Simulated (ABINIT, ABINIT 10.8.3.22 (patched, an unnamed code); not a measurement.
# AlAs (F-43m): one start, several treatments of the self-energy

How much does the gap of AlAs (F-43m) depend on the approximation to the self-energy?

Calculated with ABINIT 10.8.3.22 (patched build); LDA and many-body steps on it, plane waves.

**The experiments to reproduce.**

- Gap 3.018 eV: lowest direct gap at Gamma; earlier measurement quoted from literature, technique not stated; 300 K; bulk crystal (pure AlAs, literature value used as model input) (quoted in “Simultaneous Measurement of Mid-Infrared Refractive Indices in Thin-Film Heterostructures: Methodology and Results for GaAs/AlGaAs”, 2023, arxiv:2301.08293).

## (1) The starting structure

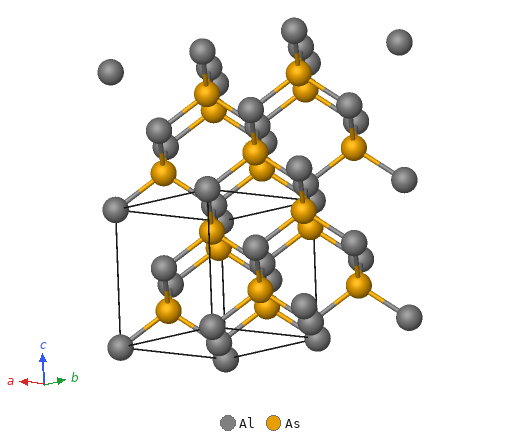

The starting structure, seen from a free direction (aluminium grey, arsenic orange). 1×2×2 cells are drawn. This picture shows the conventional cell, with its axes. Bonds to atoms that aren't drawn are left out. Some periodic images of atoms are drawn too.

The cell and positions come from the Crystallography Open Database and are kept as given unless a step says otherwise.

## (2) Empty states on the mesh, 4×4×4 mesh, 90 bands

This step: ABINIT 10.8.3.22 (patched build); DFT, LDA, plane waves, norm-conserving pseudopotentials.

The sums over transitions need many empty states on a uniform mesh; this step solves for them.

File run.abi:

```
acell 3*1.0 Angstrom
rprim 
  -0.000000000000 2.830400000000 2.830400000000
  2.830400000000 0.000000000000 2.830400000000
  2.830400000000 2.830400000000 0.000000000000
ntypat 2
znucl 13 33
natom 2
typat 1 2
xred 
  0.000000000000 0.000000000000 0.000000000000
  0.250000000000 0.250000000000 0.250000000000
pp_dirpath "pseudos"
pseudos "Al.upf, As.upf"
ecut 34
ngkpt 4 4 4
nshiftk 1
shiftk 0 0 0
kptopt 1
chksymbreak 0
iscf -2
irdden 1
istwfk *1
nband 90
nbdbuf 8
tolwfr 1e-09
nstep 60
prtvol 0
indata_prefix "in"
outdata_prefix "out"
tmpdata_prefix "tmp"
```

The run is started by

```bash
> abinit run.abi > log
```

Numbers of over 12 decimals in the logs are rounded to 6 here.

Output:

```text
.Version 10.8.3.22 of ABINIT. v10.8.2 released Aug 2026.

 Symmetries : space group F-4 3 m (#216); Bravais cF (face-center cubic)
[... echo of the input left out ...]
== DATASET  1 ==================================================================
-   mpi_nproc: 1, omp_nthreads: -1 (-1 if OMP is not activated)

--- !DatasetInfo
iteration_state: {dtset: 1, }
dimensions: {natom: 2, nkpt: 8, mband: 90, nsppol: 1, nspinor: 1, nspden: 1, mpw: 2914, }
cutoff_energies: {ecut:  34.0, pawecutdg:  -1.0, }
[...]
2.61986    2.75124    2.75124    2.75124    2.75196    2.75196    2.90838    2.90838
   2.90838    2.98024    2.98024    2.98024    2.99050    2.99050    3.04423    3.04423
   3.04426    3.06113
 prteigrs : prtvol=0 or 1, do not print more k-points.

== END DATASET(S) ==============================================================
================================================================================

 -outvars: echo values of variables after computation  --------
            nband          90
             nkpt           8
          spgroup         216
 [... the other variables as echoed above ...]

 Calculation completed.
```

Elapsed: 89 s, on 1 MPI rank of Intel Xeon Platinum 8375C at 2.90GHz (Ice Lake), shared host; peak memory 0.09 GiB.

Numbers from this step:

- gap: 1.351 eV
- k of the valence top: 0, 0, 0
- k of the conduction bottom: 0.5, 0.5, 0
- least direct gap: 1.835 eV
- k points computed: 8
- lowest point of the top converged band, above the valence top: 70.1548 eV

On this mesh the gap is 1.351 eV.

The density comes from a self-consistent run that is not shown.

## (3) Screening, 4×4×4 mesh, 39 bands, screening to 114.3 eV

The RPA dielectric matrix is built and inverted for each q.

This step: RPA screening on LDA, plane waves, norm-conserving pseudopotentials.

run.abi, as its differences from that of step 2:

```diff
@@ -20,10 +20,11 @@
 chksymbreak 0
-iscf -2
-irdden 1
 istwfk *1
-nband 90
-nbdbuf 8
-tolwfr 1e-09
-nstep 60
-prtvol 0
+occopt 1
+irdwfk 1
+optdriver 3
+nband 39
+ecuteps 4.2
+inclvkb 2
+awtr 1
+symchi 1
 indata_prefix "in"
```

The run is started by

```bash
> abinit run.abi > log
```

Output:

```text
.Version 10.8.3.22 of ABINIT. v10.8.2 released Aug 2026.

 Symmetries : space group F-4 3 m (#216); Bravais cF (face-center cubic)
[... echo of the input left out ...]
== DATASET  1 ==================================================================
-   mpi_nproc: 1, omp_nthreads: -1 (-1 if OMP is not activated)

--- !DatasetInfo
iteration_state: {dtset: 1, }
dimensions: {natom: 2, nkpt: 8, mband: 39, nsppol: 1, nspinor: 1, nspden: 1, mpw: 2914, }
cutoff_energies: {ecut:  34.0, pawecutdg:  -1.0, }
electrons: {nelect:   1.80000000E+01, charge:   0.00000000E+00, occopt:   1.00000000E+00, tsmear:   1.00000000E-02, }

 SCREENING: Calculation of the susceptibility and dielectric matrices

 Based on a program developped by R.W. Godby, V. Olevano, G. Onida, and L. Reining.
 Incorporated in ABINIT by V. Olevano, G.-M. Rignanese, and M. Torrent.
.Using double precision arithmetic ; gwpc =  8

[... cell and pseudopotentials left out ...]
--------------------------------------------------------------------------------

 ==== K-mesh for the wavefunctions ====
 Number of points in the irreducible wedge :     8
[... list of points left out ...]
 Together with 24 symmetry operations and time-reversal symmetry
 yields    64 points in the full Brillouin Zone.

 ==== Q-mesh for the screening function ====
 Number of points in the irreducible wedge :     8
[... list of points left out ...]
 Together with 24 symmetry operations and time-reversal symmetry
 yields    64 points in the full Brillouin Zone.

 setmesh: FFT mesh size selected  =    27x   27x   27
          total number of points  =        19683

 vcoul_init : cutoff-mode = AUXILIARY_FUNCTION
 q-points for optical limit:   1
     1)      0.000010    0.000020    0.000030

- screening: taking advantage of time-reversal symmetry
- Maximum band index for partially occupied states nbvw = 9
- Remaining bands to be divided among processors   nbcw = 30
- Number of bands treated by each node ~30

 Number of electrons calculated from density =   18.0000; Expected =   18.0000
 average of density, n =  0.058817
 r_s =    1.5952
 omega_plasma =   23.3941 [eV]

 calculating chi0 at frequencies [eV] :
  1    0.000000E+00    0.000000E+00
  2    0.000000E+00    2.339413E+01

--------------------------------------------------------------------------------
  q-point number  1        q = ( 0.000000, 0.000000, 0.000000) [r.l.u.]
--------------------------------------------------------------------------------
[... chi0 elements left out ...]
 For q-point:  0.000010 0.000020 0.000030
  dielectric constant =  15.6257
  dielectric constant without local fields =  17.5351

  Average fulfillment of the sum rule on Im[epsilon] for q-point    1 :     37.81  [%]
[... wings left out ...]
  q-point number  2        q = ( 0.250000, 0.000000, 0.000000) [r.l.u.]
--------------------------------------------------------------------------------
[... chi0 elements left out ...]
  Average fulfillment of the sum rule on Im[epsilon] for q-point    2 :     48.57  [%]

 [... 6 further q-points ...]
```

The job ended after 16 s (1 MPI rank; peak memory 0.18 GiB).

This step gave:

- ε∞ with local fields, on this mesh, along the program's q direction: 15.63
- the same without local fields: 17.54
- plasma frequency: 23.39 eV
- plane waves in the screening matrix: 137

Local fields lower ε∞ by 11 %. On a Γ-centred mesh this coarse the value itself is usually too large, while a short band sum pulls it down.

## (4) G0W0, Godby-Needs plasmon pole

The self-energy is evaluated for the states that the input lists, and the levels follow from it, in one-shot runs by the linearised quasiparticle equation.

This step: G0W0 on LDA, plane waves, norm-conserving pseudopotentials.

run.abi, as its differences from that of step 3:

```diff
@@ -23,8 +23,17 @@
 irdwfk 1
-optdriver 3
+optdriver 4
 nband 39
+gwcalctyp 0
+ecutsigx 34
+symsigma 1
+nkptgw 2
+kptgw 
+  0.0000000000 0.0000000000 0.0000000000
+  0.5000000000 0.5000000000 0.0000000000
+bdgw 
+  7 13
+  8 11
 ecuteps 4.2
-inclvkb 2
-awtr 1
-symchi 1
+irdscr 1
+ppmodel 1
 indata_prefix "in"
```

The run is started by

```bash
> abinit run.abi > log
```

Output:

```text
.Version 10.8.3.22 of ABINIT. v10.8.2 released Aug 2026.

 Symmetries : space group F-4 3 m (#216); Bravais cF (face-center cubic)
[... echo of the input left out ...]
== DATASET  1 ==================================================================
-   mpi_nproc: 1, omp_nthreads: -1 (-1 if OMP is not activated)

--- !DatasetInfo
iteration_state: {dtset: 1, }
dimensions: {natom: 2, nkpt: 8, mband: 39, nsppol: 1, nspinor: 1, nspden: 1, mpw: 2914, }
cutoff_energies: {ecut:  34.0, pawecutdg:  -1.0, }
electrons: {nelect:   1.80000000E+01, charge:   0.00000000E+00, occopt:   1.00000000E+00, tsmear:   1.00000000E-02, }

 SIGMA: Calculation of the GW corrections

 Based on a program developped by R.W. Godby, V. Olevano, G. Onida, and L. Reining.
 Incorporated in ABINIT by V. Olevano, G.-M. Rignanese, and M. Torrent.
.Using double precision arithmetic ; gwpc =  8

[... cell and pseudopotentials left out ...]
--------------------------------------------------------------------------------

 ==== K-mesh for the wavefunctions ====
 Number of points in the irreducible wedge :     8
[... list of points left out ...]
 Together with 24 symmetry operations and time-reversal symmetry
 yields    64 points in the full Brillouin Zone.

 ==== Q-mesh for screening function ====
 Number of points in the irreducible wedge :     8
[... list of points left out ...]
 Together with 24 symmetry operations and time-reversal symmetry
 yields    64 points in the full Brillouin Zone.

 vcoul_init : cutoff-mode = AUXILIARY_FUNCTION
 q-points for optical limit:   1
     1)      0.000010    0.000020    0.000030
 setmesh: FFT mesh size selected  =    40x   40x   40
          total number of points  =        64000

 Number of electrons calculated from density =   18.0000; Expected =   18.0000
 average of density, n =  0.058817
 r_s =    1.5952
 omega_plasma =   23.3941 [eV]

 === KS Band Gaps ===
  >>>> For spin  1
   Minimum direct gap =   1.8347 [eV], located at k-point      :   0.0000  0.0000  0.0000
   Fundamental gap    =   1.3509 [eV], Top of valence bands at :   0.0000  0.0000  0.0000
                                       Bottom of conduction at :   0.5000  0.5000  0.0000
 SIGMA fundamental parameters:
 PLASMON POLE MODEL  1
 number of plane-waves for SigmaX                 2891
 number of plane-waves for SigmaC and W            137
 number of plane-waves for wavefunctions          2891
 number of bands                                    39
 number of independent spin polarizations            1
 number of spinorial components                      1
 number of k-points in IBZ                           8
 number of q-points in IBZ                           8
 number of symmetry operations                      24
 number of k-points in BZ                           64
 number of q-points in BZ                           64
 number of frequencies for dSigma/dE                 9
 frequency step for dSigma/dE [eV]                0.25
 number of omega for Sigma on real axis              0
 max omega for Sigma on real axis  [eV]           0.00
 zcut for avoiding poles [eV]                     0.10

 EPSILON^-1 parameters (SCR file):
 dimension of the eps^-1 matrix on file            137
 dimension of the eps^-1 matrix used               137
 number of plane-waves for wavefunctions          2891
 number of bands                                    39
 number of q-points in IBZ                           8
 number of frequencies                               2
 number of real frequencies                          1
 number of imag frequencies                          1

 matrix elements of self-energy operator (all in [eV])

 Perturbative Calculation

--- !SelfEnergy_ee
iteration_state: {dtset: 1, }
kpoint     : [   0.000,    0.000,    0.000, ]
spin       : 1
KS_gap     :    1.835
QP_gap     :    2.882
Delta_QP_KS:    1.048
data: !SigmaeeData |
     Band     E0 <VxcDFT>   SigX SigC(E0)      Z dSigC/dE  Sig(E)    E-E0       E
        7   3.709 -12.770 -15.317   1.955   0.785  -0.274 -13.235  -0.464   3.244
        8   3.709 -12.770 -15.317   1.955   0.785  -0.274 -13.235  -0.464   3.244
        9   3.709 -12.770 -15.317   1.955   0.785  -0.274 -13.235  -0.464   3.244
       10   5.544 -11.842  -7.656  -3.450   0.792  -0.263 -11.259   0.583   6.127
       11   7.973  -9.499  -4.835  -3.984   0.785  -0.274  -8.965   0.534   8.507
       12   7.973  -9.499  -4.835  -3.984   0.785  -0.274  -8.965   0.534   8.507
       13   7.973  -9.499  -4.835  -3.984   0.785  -0.274  -8.965   0.534   8.507

--- !SelfEnergy_ee
iteration_state: {dtset: 1, }
kpoint     : [   0.500,    0.500,    0.000, ]
spin       : 1
KS_gap     :    3.523
QP_gap     :    4.501
Delta_QP_KS:    0.978
data: !SigmaeeData |
     Band     E0 <VxcDFT>   SigX SigC(E0)      Z dSigC/dE  Sig(E)    E-E0       E
        8   1.536 -11.442 -14.619   2.413   0.770  -0.298 -12.031  -0.589   0.947
        9   1.536 -11.442 -14.619   2.413   0.770  -0.298 -12.031  -0.589   0.947
       10   5.060  -8.534  -4.576  -3.472   0.801  -0.248  -8.145   0.389   5.449
       11   5.922  -9.156  -5.076  -3.452   0.798  -0.252  -8.655   0.501   6.423

== END DATASET(S) ==============================================================
================================================================================

 -outvars: echo values of variables after computation  --------
           etotal      0.0000000000E+00
            nband          39
             nkpt           8
          spgroup         216
 [... the other variables as echoed above ...]

 Calculation completed.
```

Elapsed: 6.8 s, on 1 MPI rank; peak memory 0.18 GiB.

Numbers from this step:

| Quantity | Value |
| --- | --- |
| G0W0 gap on the points computed | 2.205 eV |
| starting gap on the mesh | 1.351 eV |
| k of the valence top | 0, 0, 0 |
| k of the conduction bottom | 0.5, 0.5, 0 |
| Z at the valence top | 0.785 |
| Z at the conduction bottom | 0.801 |
| least direct G0W0 gap on the computed points | 2.883 eV |

The gap on the mesh goes from 1.35 eV to 2.20 eV, a correction of +0.85 eV.

## (5) G0W0, Hybertsen-Louie plasmon pole

run.abi, as its differences from that of step 4:

```diff
@@ -37,3 +37,3 @@
 irdscr 1
-ppmodel 1
+ppmodel 2
 indata_prefix "in"
```

The run is started by

```bash
> abinit run.abi > log
```

Output:

```text
.Version 10.8.3.22 of ABINIT. v10.8.2 released Aug 2026.

 Symmetries : space group F-4 3 m (#216); Bravais cF (face-center cubic)
[... echo of the input left out ...]
== DATASET  1 ==================================================================
-   mpi_nproc: 1, omp_nthreads: -1 (-1 if OMP is not activated)

--- !DatasetInfo
iteration_state: {dtset: 1, }
dimensions: {natom: 2, nkpt: 8, mband: 39, nsppol: 1, nspinor: 1, nspden: 1, mpw: 2914, }
cutoff_energies: {ecut:  34.0, pawecutdg:  -1.0, }
electrons: {nelect:   1.80000000E+01, charge:   0.00000000E+00, occopt:   1.00000000E+00, tsmear:   1.00000000E-02, }

 SIGMA: Calculation of the GW corrections

 Based on a program developped by R.W. Godby, V. Olevano, G. Onida, and L. Reining.
 Incorporated in ABINIT by V. Olevano, G.-M. Rignanese, and M. Torrent.
.Using double precision arithmetic ; gwpc =  8

[... cell and pseudopotentials left out ...]
--------------------------------------------------------------------------------

 ==== K-mesh for the wavefunctions ====
 Number of points in the irreducible wedge :     8
[... list of points left out ...]
 Together with 24 symmetry operations and time-reversal symmetry
 yields    64 points in the full Brillouin Zone.

 ==== Q-mesh for screening function ====
 Number of points in the irreducible wedge :     8
[... list of points left out ...]
 Together with 24 symmetry operations and time-reversal symmetry
 yields    64 points in the full Brillouin Zone.

 vcoul_init : cutoff-mode = AUXILIARY_FUNCTION
 q-points for optical limit:   1
     1)      0.000010    0.000020    0.000030
 setmesh: FFT mesh size selected  =    40x   40x   40
          total number of points  =        64000

 Number of electrons calculated from density =   18.0000; Expected =   18.0000
[...]
number of omega for Sigma on real axis              0
 max omega for Sigma on real axis  [eV]           0.00
 zcut for avoiding poles [eV]                     0.10

 EPSILON^-1 parameters (SCR file):
 dimension of the eps^-1 matrix on file            137
 dimension of the eps^-1 matrix used               137
 number of plane-waves for wavefunctions          2891
 number of bands                                    39
 number of q-points in IBZ                           8
 number of frequencies                               2
 number of real frequencies                          1
 number of imag frequencies                          1

 matrix elements of self-energy operator (all in [eV])

 Perturbative Calculation

--- !SelfEnergy_ee
iteration_state: {dtset: 1, }
kpoint     : [   0.000,    0.000,    0.000, ]
spin       : 1
KS_gap     :    1.835
QP_gap     :    2.780
Delta_QP_KS:    0.946
data: !SigmaeeData |
     Band     E0 <VxcDFT>   SigX SigC(E0)      Z dSigC/dE  Sig(E)    E-E0       E
        7   3.709 -12.770 -15.317   1.789   0.842  -0.188 -13.408  -0.638   3.071
        8   3.709 -12.770 -15.317   1.789   0.842  -0.188 -13.408  -0.638   3.071
        9   3.709 -12.770 -15.317   1.789   0.842  -0.188 -13.408  -0.638   3.071
[...]
--- !SelfEnergy_ee
iteration_state: {dtset: 1, }
kpoint     : [   0.500,    0.500,    0.000, ]
spin       : 1
KS_gap     :    3.523
QP_gap     :    4.557
Delta_QP_KS:    1.033
data: !SigmaeeData |
     Band     E0 <VxcDFT>   SigX SigC(E0)      Z dSigC/dE  Sig(E)    E-E0       E
[...]
10   5.060  -8.534  -4.576  -3.781   0.850  -0.177  -8.383   0.151   5.210
       11   5.922  -9.156  -5.076  -3.759   0.848  -0.179  -8.883   0.273   6.195

== END DATASET(S) ==============================================================
================================================================================

 -outvars: echo values of variables after computation  --------
           etotal      0.0000000000E+00
            nband          39
             nkpt           8
          spgroup         216
 [... the other variables as echoed above ...]

 Calculation completed.
```

It took 7.4 s on 1 MPI rank; peak memory 0.19 GiB.

Numbers from this step:

- G0W0 gap on the points computed: 2.139 eV
- starting gap on the mesh: 1.351 eV
- k of the valence top: 0, 0, 0
- k of the conduction bottom: 0.5, 0.5, 0
- Z at the valence top: 0.842
- Z at the conduction bottom: 0.85
- least direct G0W0 gap on the computed points: 2.781 eV

Against G0W0 in ABINIT (4×4×4 mesh, 39 bands, screening to 114.3 eV, Godby-Needs plasmon pole), the gap moves by −0.066 eV.

## (6) G0W0, von der Linden-Horsch plasmon pole

run.abi, as its differences from that of step 5:

```diff
@@ -37,3 +37,3 @@
 irdscr 1
-ppmodel 2
+ppmodel 3
 indata_prefix "in"
```

The run is started by

```bash
> abinit run.abi > log
```

Output:

```text
.Version 10.8.3.22 of ABINIT. v10.8.2 released Aug 2026.

 Symmetries : space group F-4 3 m (#216); Bravais cF (face-center cubic)
[... echo of the input left out ...]
== DATASET  1 ==================================================================
-   mpi_nproc: 1, omp_nthreads: -1 (-1 if OMP is not activated)

--- !DatasetInfo
iteration_state: {dtset: 1, }
dimensions: {natom: 2, nkpt: 8, mband: 39, nsppol: 1, nspinor: 1, nspden: 1, mpw: 2914, }
cutoff_energies: {ecut:  34.0, pawecutdg:  -1.0, }
[...]
Band     E0 <VxcDFT>   SigX SigC(E0)      Z dSigC/dE  Sig(E)    E-E0       E
[...]
10   5.060  -8.534  -4.576  -3.889   0.863  -0.159  -8.474   0.060   5.119
       11   5.922  -9.156  -5.076  -3.848   0.860  -0.163  -8.957   0.199   6.121

== END DATASET(S) ==============================================================
================================================================================

 -outvars: echo values of variables after computation  --------
           etotal      0.0000000000E+00
            nband          39
             nkpt           8
          spgroup         216
 [... the other variables as echoed above ...]

 Calculation completed.
```

Elapsed: 4.8 s, on 1 MPI rank; peak memory 0.19 GiB.

This step gave:

- G0W0 gap on the points computed: 2.152 eV
- starting gap on the mesh: 1.351 eV
- k of the valence top: 0, 0, 0
- k of the conduction bottom: 0.5, 0.5, 0
- least direct G0W0 gap on the computed points: 2.923 eV

Against G0W0 in ABINIT (4×4×4 mesh, 39 bands, screening to 114.3 eV, Godby-Needs plasmon pole), the gap moves by −0.053 eV.

[end of part 1 of 2]

[Paths, hosts, dates, memory and timing lines, banners, echoed tables and standing remarks are left out of the program output.]

[Logs are printed without paths, hosts, clocks, repeated set-up lines and the standing remarks that a program may print on its own settings, such as how far it seeks lower states.]

[Runs of the session that timed out or met a known fault of the program may be left out.]

[Hosts, paths, dates, database ids (printed as entryN), source tags and the programs' standing remarks are cut or masked in the printed files.]

[G0W0 gaps are taken among the corrected bands and points alone; a level outside them can change the order at an edge.]

[Where the unnamed code stands beside ABINIT at settings called matched, ABINIT's density can come from a denser mesh and the files from another edition; pairs whose starting gaps differed by over 0.03 eV were left out, so agreement reads better than it is.]
